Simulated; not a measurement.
**C₅H₁₅FN₂SeTi: one molecule under many settings**

How do the results and run time of C₅H₁₅FN₂SeTi respond when the settings are drawn wide?

Program: an electronic-structure code, Gaussian basis. Level of theory: the settings change from run to run. These are calculated values, not measurements.

### Step 1. The relaxed structure

The structure was relaxed beforehand with PBE0-D4 in a triple-zeta def2 set.

SMILES `C[Se][Ti]([F])([N](C)C)[N](C)C`, 25 atoms, charge 0, spin multiplicity 1.

Atoms are counted from 1 here; the program's logs count them from 0.

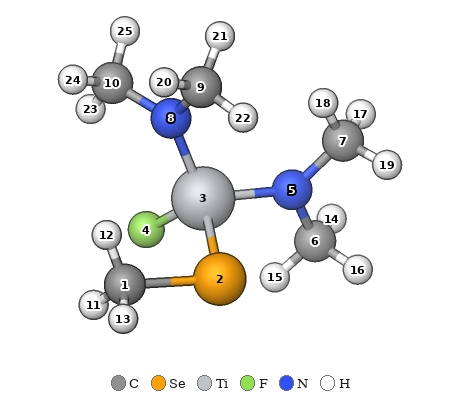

The geometry (carbon grey, selenium orange, titanium light grey, fluorine green, nitrogen blue, hydrogen white); atoms are numbered from 1 in the order of the file.

### Step 2. BLYP/cc-pVTZ

Contents of in.yaml:

```yaml
crystal:
  periodic: [false, false, false]
  atoms:
    - {symbol: C, position_ang: [-1.124218, -2.262522, -2.328642]}
    - {symbol: Se, position_ang: [-0.347501, -0.459529, -2.419637]}
    - {symbol: Ti, position_ang: [-0.732028, 0.174727, -0.092260]}
    - {symbol: F, position_ang: [-2.462536, 0.132230, 0.336912]}
    - {symbol: N, position_ang: [0.004536, 1.885972, -0.101138]}
    - {symbol: C, position_ang: [-0.861314, 2.943784, -0.572130]}
    - {symbol: C, position_ang: [1.320522, 2.339031, 0.259675]}
    - {symbol: N, position_ang: [0.255526, -1.006439, 0.969071]}
    - {symbol: C, position_ang: [1.637335, -1.332036, 0.718372]}
    - {symbol: C, position_ang: [-0.307136, -1.714565, 2.094003]}
    - {symbol: H, position_ang: [-2.181949, -2.204019, -2.079453]}
    - {symbol: H, position_ang: [-0.596480, -2.861375, -1.588526]}
    - {symbol: H, position_ang: [-1.009391, -2.716592, -3.311635]}
    - {symbol: H, position_ang: [-1.000566, 3.715314, 0.196585]}
    - {symbol: H, position_ang: [-1.848088, 2.552121, -0.836185]}
    - {symbol: H, position_ang: [-0.445303, 3.423031, -1.467622]}
    - {symbol: H, position_ang: [1.274340, 3.087918, 1.062094]}
    - {symbol: H, position_ang: [1.934017, 1.508018, 0.609828]}
    - {symbol: H, position_ang: [1.827226, 2.801539, -0.597928]}
    - {symbol: H, position_ang: [1.764708, -2.412546, 0.564062]}
    - {symbol: H, position_ang: [2.277146, -1.038876, 1.562660]}
    - {symbol: H, position_ang: [1.996213, -0.828949, -0.181751]}
    - {symbol: H, position_ang: [-1.357962, -1.451612, 2.231684]}
    - {symbol: H, position_ang: [-0.244635, -2.801895, 1.949312]}
    - {symbol: H, position_ang: [0.227537, -1.472720, 3.022630]}
basis:
  gaussian: {orbitals: cc-pVTZ}
hamiltonian: {xc: {name: BLYP}}
```

Started as:

```console
$ dft run in.yaml --threads 11 --pin off --events-out ev --progress --plain --max-ram 166912MiB --backend cuda --devices 0, --max-vram 75GiB
```

Standard output:

```text
Functional definition: BLYP
  name "BLYP"
  cite "Becke, Phys. Rev. A 38, 3098 (1988) doi:10.1103/PhysRevA.38.3098"
  cite "Lee, Yang & Parr, Phys. Rev. B 37, 785 (1988) doi:10.1103/PhysRevB.37.785"
  parameter beta = 0.0042
  parameter a = 0.04918
  parameter b = 0.132
  parameter c = 0.2533
  parameter d = 0.349
  exchange = b88_x(beta = beta)
  correlation = lyp_c(a = a, b = b, c = c, d = d)
3103 factors; their error is unknown
mean field evaluation 1: about -99558.9689 eV, gradient 1.3e2 eV
mean field evaluation 2: about -99224.5632 eV, gradient 3.3e2 eV
mean field evaluation 4: about -99590.2399 eV, gradient 6.7e1 eV
mean field evaluation 8: about -99599.6317 eV, gradient 7.6e0 eV
mean field evaluation 16: about -99599.6894 eV, gradient 5.3e-1 eV
mean field -99599.68969319 eV, -3660.2210851302 hartree, gradient 4.7e-5 eV, S^2 0.000000; 0 other end points of the search recorded, 0 dependent functions left out
reference -99599.69027819 eV, -3660.2211066286 hartree; 62, 62 occupied and 499, 499 virtual orbitals, 3103 factors
Total energy: -99599.69027819 eV, -3660.2211066286 hartree
```

Wall time 2.6 s (1 × H100 with 11 threads of AMD EPYC 7R13, shared host).

### Step 3. B3LYP/def2-mTZVPP

This run has unrestricted orbitals, a grid of angular degree 23, D3(BJ) dispersion.

Edit in.yaml of step 2 so:

```diff
@@ -29,3 +29,4 @@
 basis:
-  gaussian: {orbitals: cc-pVTZ}
-hamiltonian: {xc: {name: BLYP}}
+  gaussian: {orbitals: def2-mTZVPP, final_grid: {core_spheres: 8, valence_spheres: 7, degree: 23}}
+magnetization: {spin_polarized: true, initial_magnetization: 0}
+hamiltonian: {xc: {name: B3LYP}, dispersion: d3bj}
```

The command is unchanged.

Standard output, cut to the lines that bear on the results:

```text
Functional definition: B3LYP
  name "B3LYP"
  cite "Stephens, Devlin, Chabalowski & Frisch, J. Phys. Chem. 98, 11623 (1994) doi:10.1021/j100096a001"
  cite "Becke, Phys. Rev. A 38, 3098 (1988) doi:10.1103/PhysRevA.38.3098"
  cite "Lee, Yang & Parr, Phys. Rev. B 37, 785 (1988) doi:10.1103/PhysRevB.37.785"
  cite "Vosko, Wilk & Nusair, Can. J. Phys. 58, 1200 (1980) doi:10.1139/p80-159"
[...]
3037 factors; their error is unknown
[...]
mean field -99601.69965168 eV, -3660.2949497425 hartree, gradient 3.9e-5 eV, S^2 0.000000; 0 other end points of the search recorded, 0 dependent functions left out
reference -99601.70005073 eV, -3660.2949644073 hartree; 62, 62 occupied and 249, 249 virtual orbitals, 3037 factors
Total energy: -99603.03006833 eV, -3660.3438416526 hartree
```

Wall time 2.4 s (1 × H100 with 11 threads of AMD EPYC 7R13, shared host).

⟨S²⟩ 0.000.

### Step 4. B97M-V/6-31G

This run has charge +1, multiplicity 2, coordinates scaled by 1.12, high accuracy, the search for lower states set to light.

Contents of in.yaml:

```yaml
crystal:
  periodic: [false, false, false]
  atoms:
    - {symbol: C, position_ang: [-1.259124, -2.534025, -2.608080]}
    - {symbol: Se, position_ang: [-0.389201, -0.514672, -2.709994]}
    - {symbol: Ti, position_ang: [-0.819871, 0.195694, -0.103331]}
    - {symbol: F, position_ang: [-2.758040, 0.148097, 0.377341]}
    - {symbol: N, position_ang: [0.005081, 2.112289, -0.113274]}
    - {symbol: C, position_ang: [-0.964672, 3.297038, -0.640785]}
    - {symbol: C, position_ang: [1.478984, 2.619714, 0.290836]}
    - {symbol: N, position_ang: [0.286189, -1.127211, 1.085360]}
    - {symbol: C, position_ang: [1.833816, -1.491881, 0.804576]}
    - {symbol: C, position_ang: [-0.343992, -1.920313, 2.345284]}
    - {symbol: H, position_ang: [-2.443783, -2.468502, -2.328988]}
    - {symbol: H, position_ang: [-0.668057, -3.204740, -1.779149]}
    - {symbol: H, position_ang: [-1.130518, -3.042583, -3.709031]}
    - {symbol: H, position_ang: [-1.120634, 4.161152, 0.220176]}
    - {symbol: H, position_ang: [-2.069858, 2.858375, -0.936527]}
    - {symbol: H, position_ang: [-0.498740, 3.833795, -1.643736]}
    - {symbol: H, position_ang: [1.427260, 3.458468, 1.189546]}
    - {symbol: H, position_ang: [2.166099, 1.688980, 0.683007]}
    - {symbol: H, position_ang: [2.046493, 3.137724, -0.669679]}
    - {symbol: H, position_ang: [1.976473, -2.702052, 0.631749]}
    - {symbol: H, position_ang: [2.550403, -1.163541, 1.750179]}
    - {symbol: H, position_ang: [2.235759, -0.928423, -0.203561]}
    - {symbol: H, position_ang: [-1.520917, -1.625805, 2.499486]}
    - {symbol: H, position_ang: [-0.273992, -3.138122, 2.183229]}
    - {symbol: H, position_ang: [0.254841, -1.649446, 3.385346]}
basis:
  gaussian: {orbitals: 6-31G}
total_charge: 1
magnetization: {spin_polarized: true, initial_magnetization: 1}
hamiltonian: {xc: {name: B97M-V}}
accuracy: high
scf: {lower_state_search: light}
output: {forces: true}
```

Started as:

```console
$ dft run in.yaml --threads 11 --pin off --events-out ev --progress --plain --max-ram 166912MiB --backend cpu
```

Standard output, cut to the lines that bear on the results:

```text
Functional definition: B97M-V
  name "B97M-V"
  cite "Mardirossian & Head-Gordon, J. Chem. Phys. 142, 074111 (2015) doi:10.1063/1.4907719"
  cite "Becke, J. Chem. Phys. 107, 8554 (1997) doi:10.1063/1.475007"
  cite "Vydrov & Van Voorhis, J. Chem. Phys. 133, 244103 (2010) doi:10.1063/1.3521275"
  # Of w^i u^j: cxij and so on, Table III.
[...]
  gx(w, u) = cx00 + cx01*u + cx02*u^2 + (cx10 + cx11*u)*w
  gss(w, u) = css00 + css02*u^2 + css10*w + (css32*w^3 + css42*w^4)*u^2
  gos(w, u) = cos00 + cos01*u + cos03*u^3 + cos10*w + cos32*w^3*u^2
[...]
      + integral(e_c_pw_mod_opposite_spin*gos(b97_w_opposite, b97_u_opposite)) + vv10(b, c)
4223 factors; integrals over basis functions are off by at most 7.7e-8 eV
[...]
mean field -99549.00001102 eV, -3658.3582736693 hartree, gradient 2.5e-8 eV, S^2 0.970667; 10 other end points of the search recorded, 0 dependent functions left out
[...]
Atom 15 at    -0.498740     3.833795    -1.643736 Å, force    -1.008160    -1.512217     2.624711 eV/Å
Atom 16 at     1.427260     3.458468     1.189546 Å, force    -0.122851    -2.208335    -2.338891 eV/Å
Atom 17 at     2.166099     1.688980     0.683007 Å, force    -1.986780     2.249407    -1.043132 eV/Å
Atom 18 at     2.046493     3.137724    -0.669679 Å, force    -1.650851    -1.364974     2.369383 eV/Å
Atom 19 at     1.976473    -2.702052     0.631749 Å, force    -0.614304     3.105238     0.504526 eV/Å
Atom 20 at     2.550403    -1.163541     1.750179 Å, force    -2.060016    -0.813989    -2.342302 eV/Å
Atom 21 at     2.235759    -0.928423    -0.203561 Å, force    -1.248076    -1.325304     2.581515 eV/Å
Atom 22 at    -1.520917    -1.625805     2.499486 Å, force     3.115743    -0.577622    -0.661985 eV/Å
Atom 23 at    -0.273992    -3.138122     2.183229 Å, force    -0.027930     3.195958     0.195361 eV/Å
Atom 24 at     0.254841    -1.649446     3.385346 Å, force    -1.362742    -0.560539    -2.847781 eV/Å
Dipole moment:     0.762690    -0.249942     0.504689 e Å
```

Run time: 89 s. Hardware: 11 threads of AMD EPYC 7R13, shared host; peak memory 2.9 GiB.

Largest force 3.908 eV/Å, ⟨S²⟩ 0.971. The spin excess of 0.22 shows a contaminated determinant.

### Step 5. LC-wPBE/pcseg-2

Options: atoms shaken by 0.03 Å.

Contents of in.yaml:

```yaml
crystal:
  periodic: [false, false, false]
  atoms:
    - {symbol: C, position_ang: [-1.162944, -2.222746, -2.291052]}
    - {symbol: Se, position_ang: [-0.400668, -0.467806, -2.410162]}
    - {symbol: Ti, position_ang: [-0.791857, 0.220837, -0.117228]}
    - {symbol: F, position_ang: [-2.464568, 0.166175, 0.334092]}
    - {symbol: N, position_ang: [-0.030749, 1.899576, -0.106010]}
    - {symbol: C, position_ang: [-0.905549, 2.976709, -0.597500]}
    - {symbol: C, position_ang: [1.325135, 2.305884, 0.250219]}
    - {symbol: N, position_ang: [0.289326, -1.063498, 0.929616]}
    - {symbol: C, position_ang: [1.662487, -1.294788, 0.694747]}
    - {symbol: C, position_ang: [-0.300285, -1.673423, 2.136423]}
    - {symbol: H, position_ang: [-2.173461, -2.182724, -2.104727]}
    - {symbol: H, position_ang: [-0.588908, -2.891325, -1.534065]}
    - {symbol: H, position_ang: [-0.957669, -2.694780, -3.280735]}
    - {symbol: H, position_ang: [-0.988345, 3.771807, 0.218158]}
    - {symbol: H, position_ang: [-1.849863, 2.565853, -0.828568]}
    - {symbol: H, position_ang: [-0.461627, 3.383441, -1.473399]}
    - {symbol: H, position_ang: [1.298307, 3.102604, 0.982166]}
    - {symbol: H, position_ang: [1.942543, 1.528294, 0.562951]}
    - {symbol: H, position_ang: [1.821204, 2.770962, -0.634847]}
    - {symbol: H, position_ang: [1.767673, -2.386563, 0.557698]}
    - {symbol: H, position_ang: [2.299213, -1.081035, 1.572821]}
    - {symbol: H, position_ang: [1.982894, -0.814485, -0.162924]}
    - {symbol: H, position_ang: [-1.404911, -1.451523, 2.277964]}
    - {symbol: H, position_ang: [-0.241303, -2.800089, 1.968430]}
    - {symbol: H, position_ang: [0.252522, -1.461755, 2.981986]}
basis:
  gaussian: {orbitals: pcseg-2}
hamiltonian: {xc: {name: LC-wPBE}}
output: {forces: true}
```

Started as:

```console
$ dft run in.yaml --threads 11 --pin off --events-out ev --progress --plain --max-ram 166912MiB --backend cuda --devices 0, --max-vram 75GiB
```

Standard output, cut to the lines that bear on the results:

```text
Functional definition: LC-wPBE
  name "LC-wPBE"
  cite "Vydrov & Scuseria, J. Chem. Phys. 125, 234109 (2006) doi:10.1063/1.2409292"
  cite "Heyd & Scuseria, J. Chem. Phys. 120, 7274 (2004) doi:10.1063/1.1668634"
  cite "Ernzerhof & Perdew, J. Chem. Phys. 109, 3313 (1998) doi:10.1063/1.476928"
  cite "Perdew, Burke & Ernzerhof, Phys. Rev. Lett. 77, 3865 (1996) doi:10.1103/PhysRevLett.77.3865"
  parent pbe
[...]
2846 factors; their error is unknown
912 factors; integrals over basis functions are off by at most 1.7e-5 eV
[...]
mean field -99580.76395515 eV, -3659.5255770858 hartree, gradient 3.9e-5 eV, S^2 0.000000; 0 other end points of the search recorded, 0 dependent functions left out
[...]
reference -99580.76395517 eV, -3659.5255770862 hartree; 62, 62 occupied and 487, 487 virtual orbitals, 2846 factors
Total energy: -99580.76395517 eV, -3659.5255770862 hartree
[...]
Atom 15 at    -0.461627     3.383441    -1.473399 Å, force     0.222862     0.634160    -0.869521 eV/Å
Atom 16 at     1.298307     3.102604     0.982166 Å, force    -0.022690     0.084285     0.532492 eV/Å
Atom 17 at     1.942543     1.528294     0.562951 Å, force     0.743887    -1.491968     0.703678 eV/Å
Atom 18 at     1.821204     2.770962    -0.634847 Å, force    -0.280275    -0.350768     0.368115 eV/Å
Atom 19 at     1.767673    -2.386563     0.557698 Å, force     0.400733     0.156018    -0.256593 eV/Å
Atom 20 at     2.299213    -1.081035     1.572821 Å, force    -0.119101     0.355935    -0.305801 eV/Å
Atom 21 at     1.982894    -0.814485    -0.162924 Å, force     0.826517     1.027860    -1.684652 eV/Å
Atom 22 at    -1.404911    -1.451523     2.277964 Å, force     1.485083     0.057889    -0.249775 eV/Å
Atom 23 at    -0.241303    -2.800089     1.968430 Å, force    -0.149732     1.089240     0.486653 eV/Å
Atom 24 at     0.252522    -1.461755     2.981986 Å, force     1.092802     0.692537     2.021835 eV/Å
Dipole moment:     0.295489     0.196895     0.446824 e Å
```

It took 3.7 s on 1 × H100 with 11 threads of AMD EPYC 7R13, shared host.

Largest force 4.245 eV/Å, dipole 2.74 D.

(Part 1 of 2 ends here.)
